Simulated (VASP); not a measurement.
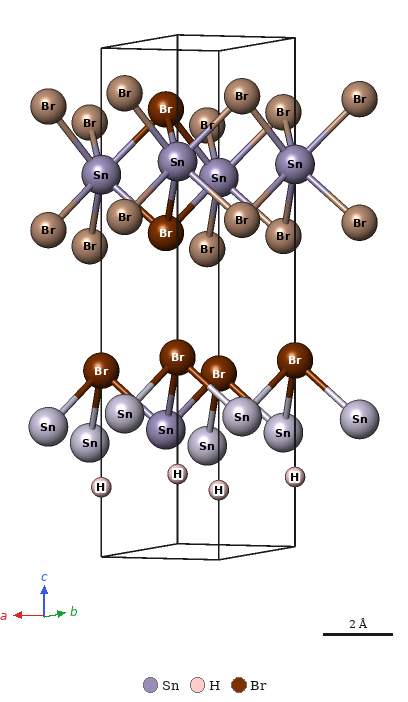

Fig. 1: The structure as given in the input (ball-and-stick view of the cell of the calculation, seen at an oblique angle; neighbours outside the cell are drawn fainter).

## Sn₂HBr₃: geometry relaxation (part 1 of 3)

Sn₂HBr₃ (P3m1, 6 atoms in the cell), computed with Kohn-Sham DFT of a periodic cell, PBE, VASP PAW PBE potentials, recommended, no spin polarisation (VASP 6.6.1).

The structure was made by swapping elements on the sites of another compound; it need not be a known phase.

### INCAR
```
ALGO     = Fast           # electronic algorithm
EDIFF    = 1E-4           # SCF threshold, eV
EDIFFG   = -0.08          # ionic threshold
ENCUT    = 520            # plane-wave cutoff, eV
GGA      = PE             # functional
IBRION   = 2              # ionic algorithm
ISIF     = 3              # what is computed and relaxed
ISMEAR   = 0              # smearing method
KPAR     = 2            
LASPH    = T              # aspherical terms in the spheres
LCHARG   = F              # write CHGCAR
LREAL    = F              # projectors in reciprocal space
LWAVE    = F              # write WAVECAR
NELM     = 60             # most SCF steps
NSW      = 24             # ionic steps
PREC     = Normal         # precision mode
SIGMA    = 0.15           # smearing width, eV
```

### KPOINTS
```
k-points
0
Gamma
  5 5 1
```

### POSCAR
```
Sn2HBr3
1.0
    3.4916762800      0.0000000000      0.0000000000
   -1.7458381400      3.0238803600      0.0000000000
    0.0000000000      0.0000000000     15.0613048300
Sn H Br
2 1 3
Direct
    0.0000000000      0.0000000000      0.7511619900
    0.6666666700      0.3333333300      0.2433110000
    0.0000000000      0.0000000000      0.1369430000
    0.6666666700      0.3333333300      0.8727489700
    0.6666666700      0.3333333300      0.6297709900
    0.0000000000      0.0000000000      0.3660650000
```

Run as:
```bash
cat potpaw_PBE.64/Sn_d/POTCAR potpaw_PBE.64/H/POTCAR potpaw_PBE.64/Br/POTCAR > POTCAR
mpirun -np 2 vasp_std > vasp.out
```

### OSZICAR
```
N       E                     dE             d eps       ncg     rms          rms(c)
DAV:   1     0.534207863818E+03    0.53421E+03   -0.23778E+04   306   0.194E+03
DAV:   2     0.619800701391E+02   -0.47223E+03   -0.46175E+03   338   0.517E+02
DAV:   3    -0.118875019458E+02   -0.73868E+02   -0.71135E+02   362   0.180E+02
DAV:   4    -0.158680322862E+02   -0.39805E+01   -0.39530E+01   354   0.455E+01
DAV:   5    -0.159895858790E+02   -0.12155E+00   -0.12143E+00   394   0.807E+00    0.110E+01
RMM:   6    -0.153326895164E+02    0.65690E+00   -0.63550E-01   345   0.368E+00    0.661E+00
RMM:   7    -0.153208631676E+02    0.11826E-01   -0.64074E-01   327   0.297E+00    0.147E+00
RMM:   8    -0.153055586525E+02    0.15305E-01   -0.55930E-02   352   0.166E+00    0.444E-01
RMM:   9    -0.153064253391E+02   -0.86669E-03   -0.20419E-02   412   0.738E-01    0.186E-01
RMM:  10    -0.153059861140E+02    0.43923E-03   -0.25015E-03   361   0.313E-01    0.668E-02
RMM:  11    -0.153059859079E+02    0.20614E-06   -0.10392E-03   328   0.194E-01    0.333E-02
RMM:  12    -0.153060007368E+02   -0.14829E-04   -0.28278E-04   225   0.128E-01
   1 F= -.15306001E+02 E0= -.15299189E+02  d E =-.153060E+02
       N       E                     dE             d eps       ncg     rms          rms(c)
DAV:   1    -0.466336918373E+02   -0.31328E+02   -0.14154E+03   364   0.582E+02    0.297E+01
RMM:   2    -0.226285927594E+02    0.24005E+02   -0.76925E+01   345   0.856E+01    0.150E+01
RMM:   3    -0.166437051666E+02    0.59849E+01   -0.45994E+01   317   0.628E+01    0.453E+00
RMM:   4    -0.168364914533E+02   -0.19279E+00   -0.79835E+00   374   0.214E+01    0.299E+00
RMM:   5    -0.168703433147E+02   -0.33852E-01   -0.22591E+00   409   0.124E+01    0.215E+00
RMM:   6    -0.168425000918E+02    0.27843E-01   -0.49998E-01   348   0.633E+00    0.763E-01
RMM:   7    -0.168467061530E+02   -0.42061E-02   -0.28238E-01   393   0.441E+00    0.261E-01
RMM:   8    -0.168508473138E+02   -0.41412E-02   -0.48759E-02   463   0.166E+00    0.224E-01
RMM:   9    -0.168512108301E+02   -0.36352E-03   -0.37002E-03   416   0.414E-01    0.925E-02
RMM:  10    -0.168513675881E+02   -0.15676E-03   -0.10381E-03   302   0.198E-01    0.348E-02
RMM:  11    -0.168513995256E+02   -0.31938E-04   -0.25401E-04   217   0.109E-01
   2 F= -.16851400E+02 E0= -.16851347E+02  d E =-.154540E+01
       N       E                     dE             d eps       ncg     rms          rms(c)
DAV:   1    -0.207240665764E+02   -0.38727E+01   -0.92686E+01   368   0.832E+01    0.111E+01
RMM:   2    -0.176328907283E+02    0.30912E+01   -0.67033E+00   313   0.212E+01    0.436E+00
RMM:   3    -0.171013227163E+02    0.53157E+00   -0.20192E+00   344   0.109E+01    0.143E+00
RMM:   4    -0.170922553435E+02    0.90674E-02   -0.55485E-01   401   0.481E+00    0.103E+00
RMM:   5    -0.170905485329E+02    0.17068E-02   -0.94172E-02   418   0.220E+00    0.698E-01
RMM:   6    -0.170885841966E+02    0.19643E-02   -0.20296E-02   402   0.958E-01    0.135E-01
RMM:   7    -0.170888664194E+02   -0.28222E-03   -0.49957E-03   397   0.520E-01    0.840E-02
RMM:   8    -0.170889726830E+02   -0.10626E-03   -0.12695E-03   301   0.238E-01    0.469E-02
RMM:   9    -0.170889931550E+02   -0.20472E-04   -0.30661E-04   230   0.141E-01
   3 F= -.17088993E+02 E0= -.17088790E+02  d E =-.178299E+01
       N       E                     dE             d eps       ncg     rms          rms(c)
DAV:   1    -0.178706261229E+02   -0.78165E+00   -0.23065E+01   300   0.340E+01    0.386E+00
RMM:   2    -0.174924311619E+02    0.37819E+00   -0.71641E-01   348   0.751E+00    0.212E+00
RMM:   3    -0.173397964175E+02    0.15263E+00   -0.40268E-01   338   0.463E+00    0.563E-01
RMM:   4    -0.173367458478E+02    0.30506E-02   -0.80635E-02   386   0.201E+00    0.262E-01
RMM:   5    -0.173377486371E+02   -0.10028E-02   -0.18364E-02   412   0.887E-01    0.195E-01
RMM:   6    -0.173379120128E+02   -0.16338E-03   -0.25610E-03   374   0.414E-01    0.462E-02
RMM:   7    -0.173379548624E+02   -0.42850E-04   -0.92317E-04   341   0.205E-01
   4 F= -.17337955E+02 E0= -.17337906E+02  d E =-.248962E+00
       N       E                     dE             d eps       ncg     rms          rms(c)
DAV:   1    -0.217270358636E+02   -0.43891E+01   -0.20328E+02   300   0.106E+02    0.111E+01
RMM:   2    -0.189911214199E+02    0.27359E+01   -0.69995E+00   351   0.248E+01    0.624E+00
RMM:   3    -0.176400378632E+02    0.13511E+01   -0.37012E+00   337   0.145E+01    0.149E+00
RMM:   4    -0.176474670356E+02   -0.74292E-02   -0.72748E-01   382   0.605E+00    0.875E-01
RMM:   5    -0.176504893011E+02   -0.30223E-02   -0.16270E-01   410   0.283E+00    0.533E-01
RMM:   6    -0.176515767146E+02   -0.10874E-02   -0.21886E-02   406   0.114E+00    0.218E-01
RMM:   7    -0.176522266578E+02   -0.64994E-03   -0.64243E-03   408   0.509E-01    0.613E-02
RMM:   8    -0.176522363657E+02   -0.97080E-05   -0.12537E-03   355   0.252E-01    0.217E-02
RMM:   9    -0.176522486229E+02   -0.12257E-04   -0.30492E-04   225   0.120E-01
   5 F= -.17652249E+02 E0= -.17652249E+02  d E =-.563255E+00
       N       E                     dE             d eps       ncg     rms          rms(c)
DAV:   1    -0.176615714918E+02   -0.93351E-02   -0.42369E-01   354   0.422E+00    0.514E-01
RMM:   2    -0.176553903161E+02    0.61812E-02   -0.12636E-02   346   0.916E-01    0.292E-01
RMM:   3    -0.176524547962E+02    0.29355E-02   -0.78884E-03   345   0.544E-01    0.723E-02
RMM:   4    -0.176524704675E+02   -0.15671E-04   -0.15781E-03   357   0.273E-01    0.395E-02
RMM:   5    -0.176524930374E+02   -0.22570E-04   -0.29500E-04   218   0.114E-01
   6 F= -.17652493E+02 E0= -.17652493E+02  d E =-.563500E+00
       N       E                     dE             d eps       ncg     rms          rms(c)
DAV:   1    -0.177136015742E+02   -0.61131E-01   -0.88519E+00   324   0.169E+01    0.135E+00
RMM:   2    -0.176957144413E+02    0.17887E-01   -0.28051E-01   330   0.396E+00    0.653E-01
RMM:   3    -0.176908958682E+02    0.48186E-02   -0.13342E-01   349   0.261E+00    0.265E-01
RMM:   4    -0.176926188735E+02   -0.17230E-02   -0.21131E-02   398   0.957E-01    0.229E-01
RMM:   5    -0.176928065371E+02   -0.18766E-03   -0.38602E-03   394   0.364E-01    0.165E-01
RMM:   6    -0.176926962249E+02    0.11031E-03   -0.91982E-04   305   0.205E-01    0.675E-02
RMM:   7    -0.176926710049E+02    0.25220E-04   -0.26730E-04   196   0.126E-01
   7 F= -.17692671E+02 E0= -.17692671E+02  d E =-.401780E-01
       N       E                     dE             d eps       ncg     rms          rms(c)
DAV:   1    -0.177668674522E+02   -0.74171E-01   -0.17714E+01   324   0.238E+01    0.188E+00
RMM:   2    -0.177335474229E+02    0.33320E-01   -0.56903E-01   331   0.587E+00    0.959E-01
RMM:   3    -0.177232647214E+02    0.10283E-01   -0.29294E-01   352   0.385E+00    0.370E-01
RMM:   4    -0.177269085077E+02   -0.36438E-02   -0.45492E-02   402   0.141E+00    0.348E-01
RMM:   5    -0.177274432214E+02   -0.53471E-03   -0.75176E-03   413   0.516E-01    0.314E-01
RMM:   6    -0.177272514015E+02    0.19182E-03   -0.14311E-03   313   0.237E-01    0.754E-02
RMM:   7    -0.177270719077E+02    0.17949E-03   -0.10530E-03   346   0.239E-01    0.758E-02
RMM:   8    -0.177270802021E+02   -0.82945E-05   -0.19593E-04   192   0.974E-02
   8 F= -.17727080E+02 E0= -.17727078E+02  d E =-.745872E-01
       N       E                     dE             d eps       ncg     rms          rms(c)
DAV:   1    -0.179018307836E+02   -0.17476E+00   -0.71500E+01   312   0.480E+01    0.367E+00
RMM:   2    -0.177530858761E+02    0.14874E+00   -0.22926E+00   336   0.119E+01    0.186E+00
RMM:   3    -0.176962066634E+02    0.56879E-01   -0.93316E-01   353   0.704E+00    0.551E-01
RMM:   4    -0.177123201481E+02   -0.16113E-01   -0.20263E-01   416   0.287E+00    0.646E-01
RMM:   5    -0.177142548333E+02   -0.19347E-02   -0.19583E-02   434   0.879E-01    0.740E-01
RMM:   6    -0.177135861170E+02    0.66872E-03   -0.87650E-03   334   0.643E-01    0.733E-01
RMM:   7    -0.177150632199E+02   -0.14771E-02   -0.66877E-03   339   0.408E-01    0.759E-01
RMM:   8    -0.177155582742E+02   -0.49505E-03   -0.14241E-03   355   0.234E-01    0.784E-01
RMM:   9    -0.177155136264E+02    0.44648E-04   -0.26128E-04   225   0.113E-01
   9 F= -.17715514E+02 E0= -.17714999E+02  d E =-.630206E-01
       N       E                     dE             d eps       ncg     rms          rms(c)
DAV:   1    -0.179589016941E+02   -0.24334E+00   -0.47094E+01   386   0.463E+01    0.314E+00
RMM:   2    -0.177723092870E+02    0.18659E+00   -0.88018E-01   334   0.865E+00    0.140E+00
RMM:   3    -0.177284081982E+02    0.43901E-01   -0.34887E-01   323   0.528E+00    0.363E-01
RMM:   4    -0.177344118026E+02   -0.60036E-02   -0.90774E-02   407   0.200E+00    0.291E-01
RMM:   5    -0.177341864962E+02    0.22531E-03   -0.97743E-03   399   0.685E-01    0.190E-01
RMM:   6    -0.177339375894E+02    0.24891E-03   -0.24855E-03   398   0.316E-01    0.665E-02
RMM:   7    -0.177339025218E+02    0.35068E-04   -0.42885E-04   274   0.129E-01
  10 F= -.17733903E+02 E0= -.17733892E+02  d E =-.814095E-01
       N       E                     dE             d eps       ncg     rms          rms(c)
DAV:   1    -0.177396658892E+02   -0.57283E-02   -0.19987E+00   306   0.827E+00    0.646E-01
RMM:   2    -0.177353180946E+02    0.43478E-02   -0.63558E-02   331   0.186E+00    0.295E-01
RMM:   3    -0.177345564531E+02    0.76164E-03   -0.29559E-02   359   0.118E+00    0.143E-01
RMM:   4    -0.177347032817E+02   -0.14683E-03   -0.21060E-03   391   0.338E-01    0.113E-01
RMM:   5    -0.177347127274E+02   -0.94457E-05   -0.79649E-04   306   0.175E-01
  11 F= -.17734713E+02 E0= -.17734684E+02  d E =-.822197E-01
       N       E                     dE             d eps       ncg     rms          rms(c)
DAV:   1    -0.177544177912E+02   -0.19715E-01   -0.51195E+00   306   0.128E+01    0.113E+00
RMM:   2    -0.177480747075E+02    0.63431E-02   -0.20747E-01   360   0.333E+00    0.496E-01
RMM:   3    -0.177454446953E+02    0.26300E-02   -0.49955E-02   368   0.169E+00    0.240E-01
RMM:   4    -0.177451669219E+02    0.27777E-03   -0.13495E-02   360   0.805E-01    0.129E-01
RMM:   5    -0.177454022087E+02   -0.23529E-03   -0.32635E-03   401   0.394E-01    0.136E-01
RMM:   6    -0.177454298412E+02   -0.27632E-04   -0.38007E-04   238   0.136E-01
  12 F= -.17745430E+02 E0= -.17745385E+02  d E =-.107171E-01
       N       E                     dE             d eps       ncg     rms          rms(c)
DAV:   1    -0.177459360339E+02   -0.53383E-03   -0.99219E-02   342   0.180E+00    0.207E-01
RMM:   2    -0.177455709810E+02    0.36505E-03   -0.40670E-03   346   0.451E-01    0.905E-02
RMM:   3    -0.177454732787E+02    0.97702E-04   -0.12091E-03   333   0.255E-01    0.298E-02
RMM:   4    -0.177454825388E+02   -0.92600E-05   -0.35459E-04   234   0.129E-01
  13 F= -.17745483E+02 E0= -.17745436E+02  d E =-.107698E-01
       N       E                     dE             d eps       ncg     rms          rms(c)
DAV:   1    -0.177455174150E+02   -0.44136E-04   -0.15397E-02   330   0.719E-01    0.712E-02
RMM:   2    -0.177455046474E+02    0.12768E-04   -0.63363E-04   307   0.189E-01
  14 F= -.17745505E+02 E0= -.17745460E+02  d E =-.107919E-01
       N       E                     dE             d eps       ncg     rms          rms(c)
DAV:   1    -0.177994997466E+02   -0.53982E-01   -0.23468E+00   362   0.140E+01    0.139E+00
RMM:   2    -0.177530966295E+02    0.46403E-01   -0.13238E-01   319   0.336E+00    0.590E-01
RMM:   3    -0.177434208884E+02    0.96757E-02   -0.51547E-02   326   0.199E+00    0.157E-01
RMM:   4    -0.177441468814E+02   -0.72599E-03   -0.14231E-02   417   0.758E-01    0.169E-01
RMM:   5    -0.177442386918E+02   -0.91810E-04   -0.15914E-03   363   0.267E-01    0.151E-01
RMM:   6    -0.177441593132E+02    0.79379E-04   -0.53977E-04   280   0.161E-01
  15 F= -.17744159E+02 E0= -.17744141E+02  d E =0.134533E-02
```

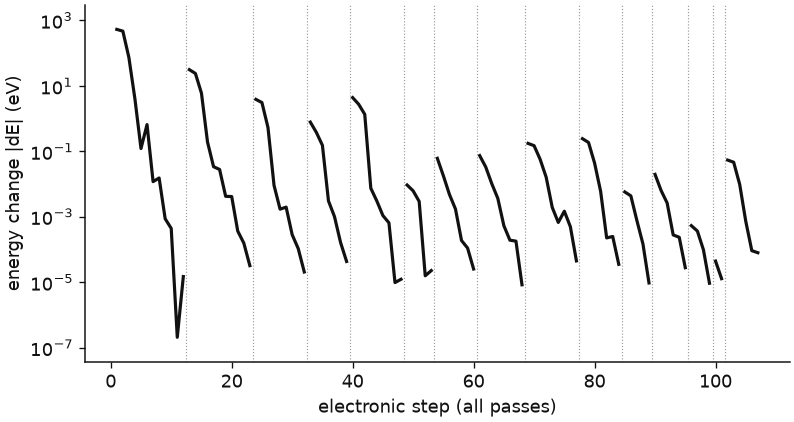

Fig. 2: Convergence of the self-consistent field: energy change |dE| against the electronic step. Each stretch between dotted lines is the SCF of one geometry step of a relaxation. The 15 ionic steps take 2 to 12 electronic steps each. The density is held fixed in the first few steps, and dE rises again when its update begins.

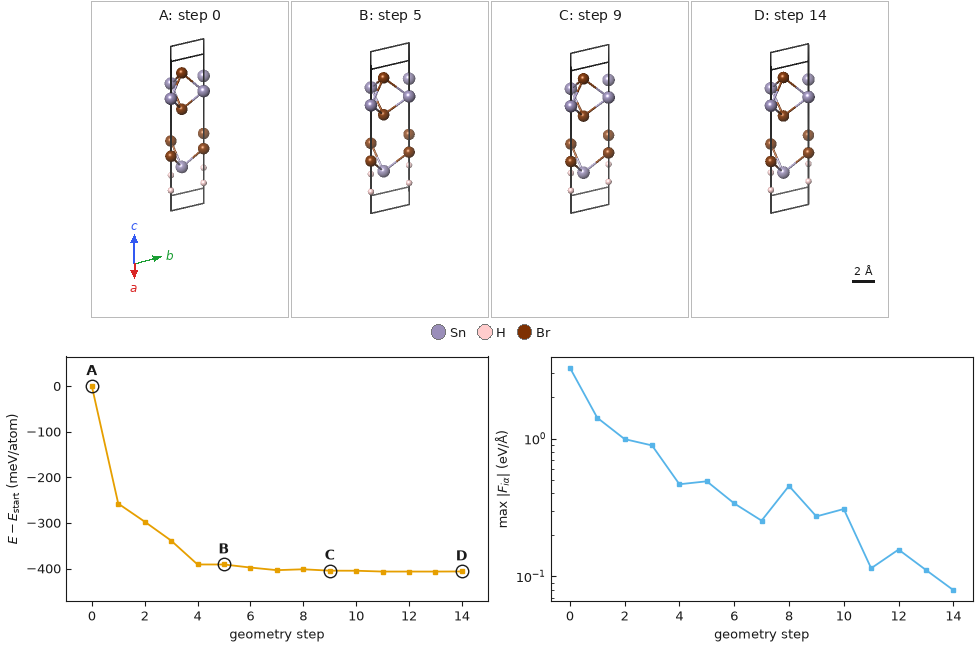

Fig. 3: Frames of the relaxation (ball-and-stick view of the cell of the calculation, seen at an oblique angle) above the curves, on which the letters mark them (steps are counted from 0).

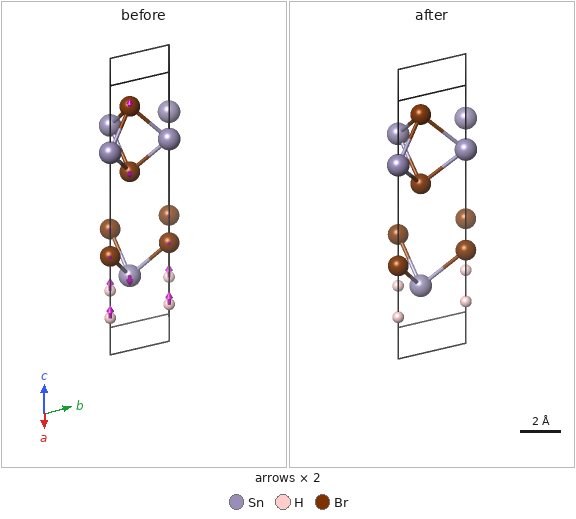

Fig. 4: Before (left) and after (right) the relaxation, at one scale (ball-and-stick view of the cell of the calculation, seen at an oblique angle). The pink arrows give the displacements (without the part carried along by the change of the cell), magnified 2 times. Over 14 geometry steps the energy falls by 406 meV per atom. The largest force component goes from 3.3 to 0.08 eV/Å. The atom that moves furthest relative to the cell is H3 (0.36 Å). By element the largest moves are H 0.36 Å, Sn 0.30 Å, Br 0.20 Å. Cell: a = b 3.492 → 4.009 Å (+14.8 %), c 15.061 → 14.440 Å (−4.1 %). Volume +26.4 %. Among the contacts that change: Sn2–Br6 2.735 → 3.053 Å, Sn1–Br4 2.723 → 3.033 Å, Sn1–Br5 2.722 → 3.008 Å. Among the angles that change: Br4–Sn1–Br5 84.5° → 80.0°, Sn1–Br5–Sn1 79.8° → 83.6°, Br5–Sn1–Br5 79.8° → 83.6°. The space group stays P3m1 (No. 156). (Atoms are counted from 1 in the order of the input.)

### Parts of OUTCAR
```
EDIFF = 1E-4
   EDIFFG = -0.08
   ENCUT = 520
   GGA = PE
   IBRION = 2
   ISIF = 3
   ISMEAR = 0
   LASPH = T
   LREAL = F
   NELM = 60
   NSW = 24
   PREC = Normal

 ion  position               nearest neighbor table
   1  0.000  0.000  0.751-   5 2.72   5 2.72   5 2.72   4 2.72   4 2.72   4 2.72
   2  0.667  0.333  0.243-   6 2.74   6 2.74   6 2.74
   3  0.000  0.000  0.137-
   4  0.667  0.333  0.873-   1 2.72   1 2.72   1 2.72
   5  0.667  0.333  0.630-   1 2.72   1 2.72   1 2.72
   6  0.000  0.000  0.366-   2 2.74   2 2.74   2 2.74

  LATTYP: Found a hexagonal cell.
 ALAT       =     3.4916762800
 C/A-ratio  =     4.3134883140

  Lattice vectors:

 A1 = (   3.4916762800,   0.0000000000,   0.0000000000)
 A2 = (  -1.7458381400,   3.0238803600,   0.0000000000)
 A3 = (   0.0000000000,   0.0000000000,  15.0613048300)

Analysis of symmetry for initial positions (statically):
=====================================================================
 Subroutine PRICEL returns:
 Original cell was already a primitive cell.

 Routine SETGRP: Setting up the symmetry group for a
 hexagonal supercell.

 Subroutine GETGRP returns: Found  6 space group operations
 (whereof  6 operations were pure point group operations)
 out of a pool of 24 trial point group operations.

The static configuration has the point symmetry C_3v.

Analysis of symmetry for dynamics (positions and initial velocities):
=====================================================================
 Subroutine PRICEL returns:
 Original cell was already a primitive cell.

 Routine SETGRP: Setting up the symmetry group for a
 hexagonal supercell.

 Subroutine GETGRP returns: Found  6 space group operations
 (whereof  6 operations were pure point group operations)
 out of a pool of 24 trial point group operations.

The dynamic configuration has the point symmetry C_3v.

 Subroutine INISYM returns: Found  6 space group operations
 (whereof  6 operations are pure point group operations),
 and found     1 'primitive' translations
```

Run time: the PBE cell relaxation behind this (6 atoms in its input) took 80 s on 2 MPI ranks of Intel Xeon Platinum 8375C (Ice Lake). The host was shared, so the time is rough.
